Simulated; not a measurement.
# Magnetic order in a calculation of EuCo₂P₂

EuCo₂P₂ in the tetragonal space group I4/mmm. Collinear spins, PBEsol+U. Arrows show the moments; their direction in space is only a way to draw them. Other atoms are drawn small. Thin lines mark a cell that repeats in the calculation.

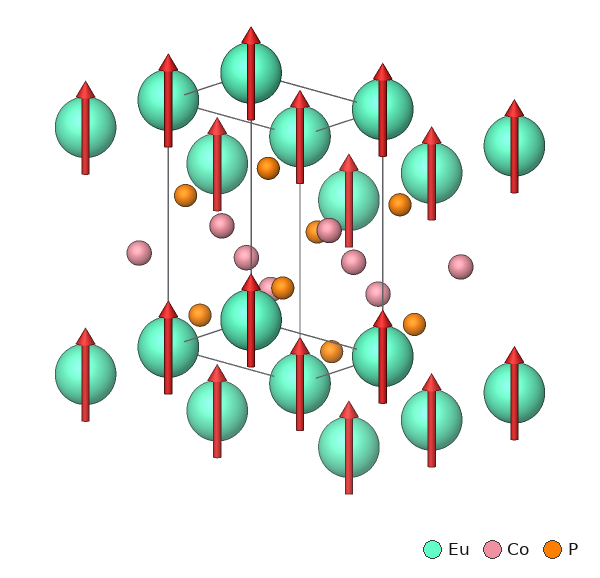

The Eu atoms carry 6.89 μB each, as the program attributes them to the atoms. Weaker moments, up to 0.40 μB on Co, have no arrow. The cell that ran holds one such atom, so the moments of all Eu atoms are parallel by construction. One run doesn't tell whether another order has a lower energy.

The run (SCF, PBEsol+U, spin-polarised, EuCo2P2, 5 atoms, k-mesh 14×14×14, cutoff 420 eV) took 48 s on 4 threads of Arm Neoverse V1, shared host.
